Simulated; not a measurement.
# Magnons of LiMnAs

LiMnAs (space group P4/nmm, No. 129); a = 4.263 Å and c = 6.179 Å. Magnons computed with PBEsol, from exchange couplings between the atomic moments.

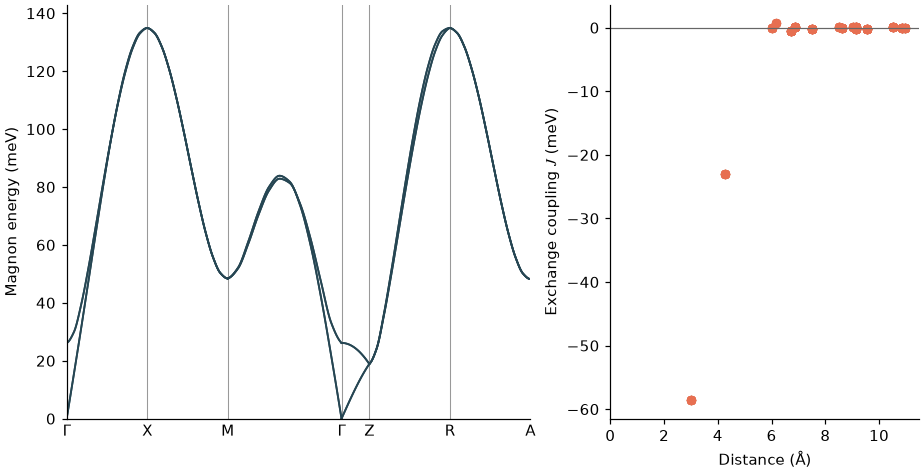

The order computed is antiferromagnetic, with moments of 3.77 μB on Mn. It is the lowest of the few orders that were tried for this material, which needn't be the order found in nature. Four branches, one for each magnetic atom of the cell and coinciding in pairs, reach up to 134.9 meV, at X and R. From Γ towards X the energy starts out roughly in proportion to the wavevector, as it should in an antiferromagnet. The right-hand panel shows the strongest couplings. The largest, −58.5 meV between Mn atoms 3.01 Å apart, favours antiparallel moments. Energies are minus the sum of J e·e′ over all pairs, each counted twice, with unit vectors e. The energy of a magnon is set by couplings divided by the moment that turns. Here that is 4.3 μB an atom, more than the 3.8 μB inside the region counted as the atom: part of the spin density lies outside it. The path runs in the Brillouin zone of the magnetic cell, which is smaller than that of the crystal. The calculation knows no magnetic anisotropy, which would open a small gap at Γ.

Cost of the run (SCF, exchange couplings and bands, from a saved state, PBEsol, spin-polarised, LiMnAs, 12 atoms, k-mesh 8×8×3, cutoff 420 eV): 24 min of wall time on 8 threads of Intel Xeon at 2.70GHz, shared host. The earlier runs whose files it reads are not counted.
